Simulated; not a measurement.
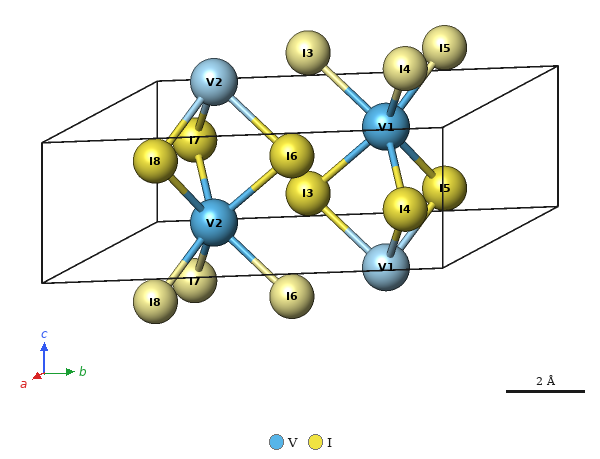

*The starting structure (ball-and-stick view of the cell of the calculation, seen slightly off an axis; neighbours outside the cell are drawn fainter; atoms are numbered from 1 in the order of the input). An atom can appear more than once, as a periodic image.*

Near neighbours in the periodic cell (some may lie outside the picture): V has 6 I at 2.78 Å; I has 2 V at 2.78 Å.

## Geometry relaxation of VI3 (part 1 of 3)

- system: VI3 (P6₃/mmc, 8 atoms in the cell)
- method: DFT PBEsol, scalar-relativistic, plane waves, PAW, spin-polarised

The structure derives from a Materials Project entry. Figures and captions count atoms from 1; the log counts them from 0 in places.

**The input**
```yaml
crystal:
  lattice:
    - [10.6312528213, 0.0, 0.0]
    - [-5.3156264106, 9.2069350173, 0.0]
    - [0.0, 0.0, 3.67039334]
  atoms:
    - { symbol: V, position: [0.33333333, 0.66666667, 0.75], spin: 2.19 }
    - { symbol: V, position: [0.66666667, 0.33333333, 0.25], spin: 2.19 }
    - { symbol: I, position: [0.21976198, 0.43952395, 0.25] }
    - { symbol: I, position: [0.56047605, 0.78023802, 0.25] }
    - { symbol: I, position: [0.21976198, 0.78023802, 0.25] }
    - { symbol: I, position: [0.78023802, 0.56047605, 0.75] }
    - { symbol: I, position: [0.43952395, 0.21976198, 0.75] }
    - { symbol: I, position: [0.78023802, 0.21976198, 0.75] }
basis:
  ecutwfc: 420
kpoints:
  mp_grid: { grid: [6, 6, 10] }
hamiltonian:
  xc: pbesol
scf:
  occupations: { method: gaussian, width: 0.1 }
output:
  forces: true
  stress: true
  eigenvalues: true
  populations: true
  write_density: true
  write_potential: true
  elf: true
  volumetric_format: npy
magnetization:
  spin_polarized: true
relax:
  adjacent_minimum: "off"
  f_tol: 0.005
  max_steps: 80
  cell: { stress_tol: 0.05 }
```

Machine: 2 threads of Intel Xeon (Granite Rapids), 32 GiB of memory available, shared host.

Command:
```bash
dft run input.yaml --threads 2 --pin off --max-ram 5120MiB --backend cpu --events-out ev --progress --plain --runs-dir out
```

**Output**
```
Engine: dft, x86_64-unknown-linux-gnu
Pseudopotentials: kind: paw
Pseudopotential: V, paw, valence charge 13, recommended cutoff 420 eV (normal), V.paw
Pseudopotential: I, paw, valence charge 17, recommended cutoff 420 eV (normal), I.paw
Functional definition: PBEsol
  exchange = pbesol_x
  correlation = pbesol_c
Crystal: 8 atoms, lattice volume = 359.263 Å³
Basis set: ecut = 420 eV, 7039 PW (Γ), exchange–correlation on 144×144×50 points (8 copies of the dense FFT grid, shifted against one another)
Bands: 80, of which v1, the nominal top of the filled ones, is band 64 counted from 1 (63 counted from 0)
Symmetry: 24 space group operations
Space group: P63/mmc (ITA 194), of the structure as read, at distance tolerance 7.1e-5 Å
Magnetic group: BNS 194.263 (UNI 1493), of the structure as read, at distance tolerance 7.1e-5 Å
k-points: 42 of 360
Non-local potential: V, projectors of the file, l = 0: 3, l = 1: 2, l = 2: 3, l = 3: 1
Non-local potential: I, projectors of the file, l = 0: 2, l = 1: 2, l = 2: 2, l = 3: 2
PAW form: soft (Blöchl's): semilocal exchange-correlation on the pseudo side does not see the compensation charge
PAW frozen core: V, regenerated for the run's functional, and the local potential with it (the file was generated under x = pbe(κ = 0.804, μ = 0.2195149727645171), c = pbe(β = 0.06672455060314922))
PAW frozen core: I, regenerated for the run's functional, and the local potential with it (the file was generated under x = pbe(κ = 0.804, μ = 0.2195149727645171), c = pbe(β = 0.06672455060314922))
PAW one-centre angular grid: V, 590 points (default); XC on 64 Gauss nodes
PAW one-centre angular grid: I, 590 points (default); XC on 64 Gauss nodes
Initial density: superposition of atomic densities (chi_scale 0.1, normalization cell, long waves kept (reshape's long-wave potential 0.19 eV rms))
Starting moments: Σ|m| = 4.38 μB on 2 of 8 sites
Initial wavefunctions: pseudopotential atomic-orbital guess
Functional: x = pbesol(κ = 0.804, μ = 0.12345679012345678), c = pbesol(β = 0.046)
SCF iter   1: F=—  HF=-50368.402120 eV  |F-HF|=—  |Δ(HF+E_count)|=         —  Δρ=3.57e-2 (↑3.57e-2 ↓2.38e-2)  dr2=3.24e1  dr2_m=3.37e-1  M=4.000 μB ∫|m|=5.373 μB  β_m=0.30  ethr=3.10e-3  ⟨swp⟩=8.4  Hψ=28633  notcnv=0  defer=120
Mixer restart at iter 1: flushing history
preconditioner: auto → none  [metal: Δε(μ)=0.001 eV  Ē_g=7.990 eV  σ=0.100 eV  W_gap=0.01  n_scr=74 (ndim 8)  ℏωp=14.1 eV  f_vac=0.256  D(μ)=8.50/eV (n_scr^D=50)  sad-step TF]
SCF iter   2: F=—  HF=-50368.780016 eV  |F-HF|=—  |Δ(HF+E_count)|=   3.78e-1  Δρ=1.86e-2 (↑1.86e-2 ↓1.41e-2)  dr2=1.41e1  dr2_m=1.24e-1  M=4.000 μB ∫|m|=5.316 μB  β_m=0.47  ethr=3.10e-3  ⟨swp⟩=3.2  Hψ=11737  notcnv=0  defer=672
SCF iter   3: F=—  HF=-50366.881483 eV  |F-HF|=—  |Δ(HF+E_count)|=    1.90e0  Δρ=1.12e-2 (↑1.12e-2 ↓7.19e-3)  dr2=3.04e0  dr2_m=2.99e-2  M=4.000 μB ∫|m|=5.116 μB  β_m=0.41  ethr=3.10e-3  ⟨swp⟩=5.0  Hψ=15422  notcnv=0  defer=668
SCF iter   4: F=—  HF=-50366.763926 eV  |F-HF|=—  |Δ(HF+E_count)|=   1.18e-1  Δρ=5.15e-3 (↑5.15e-3 ↓2.56e-3)  dr2=2.74e-1  dr2_m=1.25e-2  M=4.000 μB ∫|m|=5.157 μB  β_m=0.55  ethr=2.38e-3  ⟨swp⟩=3.0  Hψ=9129  notcnv=0  defer=672
SCF iter   5: F=—  HF=-50366.824444 eV  |F-HF|=—  |Δ(HF+E_count)|=         —  Δρ=1.37e-3 (↑1.37e-3 ↓6.66e-4)  dr2=3.44e-3  dr2_m=1.99e-3  M=4.000 μB ∫|m|=5.206 μB  β_m=0.55  ethr=2.14e-4  ⟨swp⟩=2.7  Hψ=10342  notcnv=0  defer=672
SCF iter   6: F=—  HF=-50366.842782 eV  |F-HF|=—  |Δ(HF+E_count)|=   1.83e-2  Δρ=6.15e-4 (↑6.15e-4 ↓3.38e-4)  dr2=1.96e-3  dr2_m=3.92e-4  M=4.000 μB ∫|m|=5.206 μB  β_m=0.78  ethr=2.69e-6  ⟨swp⟩=2.0  Hψ=11837  notcnv=0  defer=672
SCF iter   7: F=—  HF=-50366.846215 eV  |F-HF|=—  |Δ(HF+E_count)|=   3.43e-3  Δρ=2.34e-4 (↑2.34e-4 ↓5.00e-5)  dr2=3.26e-4  dr2_m=3.78e-5  M=4.000 μB ∫|m|=5.221 μB  β_m=0.72  ethr=1.53e-6  ⟨swp⟩=2.2  Hψ=9531  notcnv=0  defer=672
SCF iter   8: F=—  HF=-50366.846229 eV  |F-HF|=—  |Δ(HF+E_count)|=   1.38e-5  Δρ=6.97e-5 (↑6.97e-5 ↓2.17e-5)  dr2=4.25e-5  dr2_m=2.35e-6  M=4.000 μB ∫|m|=5.220 μB  β_m=0.79  ethr=2.55e-7  ⟨swp⟩=2.0  Hψ=7703  notcnv=0  defer=672
SCF iter   9: F=—  HF=-50366.846231 eV  |F-HF|=—  |Δ(HF+E_count)|=   2.11e-6  Δρ=4.86e-6 (↑3.56e-6 ↓4.86e-6)  dr2=2.92e-7  dr2_m=2.00e-8  M=4.000 μB ∫|m|=5.219 μB  β_m=0.76  ethr=3.32e-8  ⟨swp⟩=2.0  Hψ=9248  notcnv=0  defer=672
SCF iter  10: F=—  HF=-50366.846231 eV  |F-HF|=—  |Δ(HF+E_count)|=   6.28e-8  Δρ=4.14e-6 (↑4.14e-6 ↓1.07e-6)  dr2=7.28e-8  dr2_m=1.87e-8  M=4.000 μB ∫|m|=5.219 μB  β_m=0.82  ethr=2.28e-10  ⟨swp⟩=2.6  Hψ=11666  notcnv=0  defer=672
SCF iter  11: F=—  HF=-50366.846231 eV  |F-HF|=—  |Δ(HF+E_count)|=   1.71e-8  Δρ=7.89e-7 (↑7.89e-7 ↓7.11e-7)  dr2=9.38e-9  dr2_m=3.62e-10  M=4.000 μB ∫|m|=5.219 μB  β_m=0.74  ethr=5.69e-11  ⟨swp⟩=2.0  Hψ=9408  notcnv=0  defer=672
SCF iter  12: F=-50366.846231 eV  HF=-50366.846231 eV  |F-HF|=5.44e-9  |Δ(HF+E_count)|=  1.16e-10  Δρ=6.16e-7 (↑6.16e-7 ↓3.82e-7)  dr2=5.83e-9  dr2_m=1.16e-10  M=4.000 μB ∫|m|=5.219 μB  ethr=7.33e-12  ⟨swp⟩=18.5  Hψ=48000  notcnv=0
SCF 1 converged in 12 iterations: F = -50366.846231 eV  dr2 = 5.83e-9
  greatest PAW one-centre occupation: 0.999 electrons in one spin orbital (limit 2), on the V atom at site 1 (counted from 0), in its partial waves of l = 0
relax step   1: F+E_penalty+E_count = -50366.84623075 eV  Δ(F+E_penalty+E_count) = +0.000e0 eV  max|allowed force component| = 2.741e-1 eV/Å  Δτ_max = 0.0000 Å  P = -1.260 GPa  Ω = 359.263 Å³  (12 SCF iters, dr2 threshold 1.00e-7 eV, accepted)
Crystal: 8 atoms, lattice volume = 343.648 Å³
Basis set: ecut = 420 eV, 6689 PW (Γ), exchange–correlation on 144×144×50 points (8 copies of the dense FFT grid, shifted against one another)
Initial density: handed on by an earlier stage of this run
Starting moments: Σ|m| = 4.38 μB on 2 of 8 sites; this step starts from the density that it was given
Initial wavefunctions: those handed on with the density
iter 1 solved again at ethr=1.07e-4 eV; its pass at ethr=3.10e-3 eV (dr2=1.37e-1 eV) is discarded
SCF iter   1: F=—  HF=-50366.908084 eV  |F-HF|=—  |Δ(HF+E_count)|=         —  Δρ=2.50e-3 (↑1.19e-3 ↓2.50e-3)  dr2=1.40e-1  dr2_m=4.21e-3  M=4.000 μB ∫|m|=5.042 μB  β_m=0.30  ethr=1.07e-4  ⟨swp⟩=2.4  Hψ=33040  notcnv=0  defer=1
preconditioner: auto → none  [metal: Δε(μ)=0.008 eV  Ē_g=8.471 eV  σ=0.100 eV  W_gap=0.04  n_scr=74 (ndim 8)  ℏωp=14.4 eV  f_vac=0.263  D(μ)=7.67/eV (n_scr^D=44)]
SCF iter   2: F=—  HF=-50366.913132 eV  |F-HF|=—  |Δ(HF+E_count)|=   5.05e-3  Δρ=2.66e-3 (↑2.66e-3 ↓8.33e-4)  dr2=2.23e-2  dr2_m=8.15e-3  M=4.000 μB ∫|m|=4.964 μB  β_m=0.27  ethr=1.07e-4  ⟨swp⟩=3.1  Hψ=10517  notcnv=0  defer=1
SCF iter   3: F=—  HF=-50366.907537 eV  |F-HF|=—  |Δ(HF+E_count)|=   5.60e-3  Δρ=1.16e-3 (↑1.16e-3 ↓9.49e-4)  dr2=2.17e-3  dr2_m=3.10e-3  M=4.000 μB ∫|m|=4.990 μB  β_m=0.47  ethr=1.74e-5  ⟨swp⟩=2.0  Hψ=9082  notcnv=0  defer=2
SCF iter   4: F=—  HF=-50366.910918 eV  |F-HF|=—  |Δ(HF+E_count)|=   3.38e-3  Δρ=3.42e-4 (↑3.42e-4 ↓2.44e-4)  dr2=2.20e-4  dr2_m=2.39e-4  M=4.000 μB ∫|m|=4.984 μB  β_m=0.46  ethr=1.69e-6  ⟨swp⟩=2.3  Hψ=11587  notcnv=0  defer=9
SCF iter   5: F=—  HF=-50366.911048 eV  |F-HF|=—  |Δ(HF+E_count)|=   1.29e-4  Δρ=8.57e-5 (↑5.27e-5 ↓8.57e-5)  dr2=1.33e-5  dr2_m=1.22e-5  M=4.000 μB ∫|m|=4.985 μB  β_m=0.54  ethr=1.72e-7  ⟨swp⟩=2.1  Hψ=12133  notcnv=0  defer=8
SCF iter   6: F=—  HF=-50366.911068 eV  |F-HF|=—  |Δ(HF+E_count)|=   2.06e-5  Δρ=1.05e-5 (↑1.05e-5 ↓9.90e-6)  dr2=4.17e-7  dr2_m=1.80e-7  M=4.000 μB ∫|m|=4.984 μB  β_m=0.59  ethr=1.04e-8  ⟨swp⟩=2.3  Hψ=12157  notcnv=0  defer=6
SCF iter   7: F=-50366.911068 eV  HF=-50366.911068 eV  |F-HF|=3.32e-7  |Δ(HF+E_count)|=   1.04e-7  Δρ=5.31e-6 (↑5.31e-6 ↓4.72e-6)  dr2=4.27e-7  dr2_m=1.60e-8  M=4.000 μB ∫|m|=4.984 μB  ethr=3.26e-10  ⟨swp⟩=13.1  Hψ=53117  notcnv=0
SCF 2 converged in 7 iterations: F = -50366.911068 eV  dr2 = 4.27e-7
[... from here on the iterations of each SCF are left out, up to the last one ...]
relax step   2: F+E_penalty+E_count = -50366.91106791 eV  Δ(F+E_penalty+E_count) = -6.484e-2 eV  max|allowed force component| = 7.649e-2 eV/Å  Δτ_max = 0.0089 Å  P = +0.244 GPa  Ω = 343.648 Å³  energy of the carried Pulay correction = +1.840e-3 eV  (7 SCF iters, dr2 threshold 8.00e-7 eV, accepted)
Crystal: 8 atoms, lattice volume = 342.410 Å³
Basis set: ecut = 420 eV, 6691 PW (Γ), exchange–correlation on 144×144×50 points (8 copies of the dense FFT grid, shifted against one another)
preconditioner: auto → none  [metal: Δε(μ)=0.004 eV  Ē_g=8.441 eV  σ=0.100 eV  W_gap=0.02  n_scr=20 (ndim 8)  ℏωp=14.5 eV  f_vac=0.260  D(μ)=7.63/eV (n_scr^D=44)]
SCF 3 converged in 8 iterations: F = -50366.920807 eV  dr2 = 1.97e-7
relax step   3: F+E_penalty+E_count = -50366.92080699 eV  Δ(F+E_penalty+E_count) = -9.739e-3 eV  max|allowed force component| = 2.844e-2 eV/Å  Δτ_max = 0.0125 Å  P = -0.066 GPa  Ω = 342.410 Å³  energy of the carried Pulay correction = +1.990e-3 eV  (8 SCF iters, dr2 threshold 8.00e-7 eV, accepted)
Crystal: 8 atoms, lattice volume = 334.585 Å³
Basis set: ecut = 420 eV, 6481 PW (Γ), exchange–correlation on 144×144×50 points (8 copies of the dense FFT grid, shifted against one another)
preconditioner: auto → none  [metal: Δε(μ)=0.003 eV  Ē_g=8.439 eV  σ=0.100 eV  W_gap=0.01  n_scr=20 (ndim 8)  ℏωp=14.6 eV  f_vac=0.243  D(μ)=7.52/eV (n_scr^D=44)]
SCF 4 converged in 9 iterations: F = -50366.927962 eV  dr2 = 2.15e-8
relax step   4: F+E_penalty+E_count = -50366.92796153 eV  Δ(F+E_penalty+E_count) = -7.155e-3 eV  max|allowed force component| = 4.598e-2 eV/Å  Δτ_max = 0.0322 Å  P = -0.204 GPa  Ω = 334.585 Å³  energy of the carried Pulay correction = +2.947e-3 eV  (9 SCF iters, dr2 threshold 5.06e-8 eV, accepted)
Crystal: 8 atoms, lattice volume = 327.847 Å³
Basis set: ecut = 420 eV, 6337 PW (Γ), exchange–correlation on 144×144×50 points (8 copies of the dense FFT grid, shifted against one another)
preconditioner: auto → none  [metal: Δε(μ)=0.002 eV  Ē_g=8.466 eV  σ=0.100 eV  W_gap=0.01  n_scr=20 (ndim 8)  ℏωp=14.8 eV  f_vac=0.233  D(μ)=7.34/eV (n_scr^D=44)]
SCF 5 converged in 11 iterations: F = -50366.932541 eV  dr2 = 3.76e-12
relax step   5: F+E_penalty+E_count = -50366.93254064 eV  Δ(F+E_penalty+E_count) = -4.579e-3 eV  max|allowed force component| = 2.952e-3 eV/Å  Δτ_max = 0.0156 Å  P = -0.034 GPa  Ω = 327.847 Å³  energy of the carried Pulay correction = +3.788e-3 eV  (11 SCF iters, dr2 threshold 1.40e-7 eV, accepted)
Crystal: 8 atoms, lattice volume = 324.358 Å³
Basis set: ecut = 420 eV, 6325 PW (Γ), exchange–correlation on 144×144×50 points (8 copies of the dense FFT grid, shifted against one another)
preconditioner: auto → none  [metal: Δε(μ)=0.002 eV  Ē_g=8.472 eV  σ=0.100 eV  W_gap=0.01  n_scr=20 (ndim 8)  ℏωp=14.9 eV  f_vac=0.229  D(μ)=7.24/eV (n_scr^D=44)]
SCF 6 converged in 10 iterations: F = -50366.933298 eV  dr2 = 1.19e-11
relax step   6: F+E_penalty+E_count = -50366.93329783 eV  Δ(F+E_penalty+E_count) = -7.572e-4 eV  max|allowed force component| = 2.992e-4 eV/Å  Δτ_max = 0.0106 Å  P = +0.006 GPa  Ω = 324.358 Å³  energy of the carried Pulay correction = +4.230e-3 eV  (10 SCF iters, accepted)
Initial wavefunctions: pseudopotential atomic-orbital guess (no wavefunctions were taken with the density)
iter 1 solved again at ethr=9.90e-7 eV; its pass at ethr=3.10e-3 eV (dr2=1.27e-3 eV) is discarded
```

Timing: the PBEsol cell relaxation behind this (8 atoms in its input) took 6.9 min of wall time on 2 threads of Intel Xeon 6975P-C (Granite Rapids). The machine was shared, and the program was a development build.
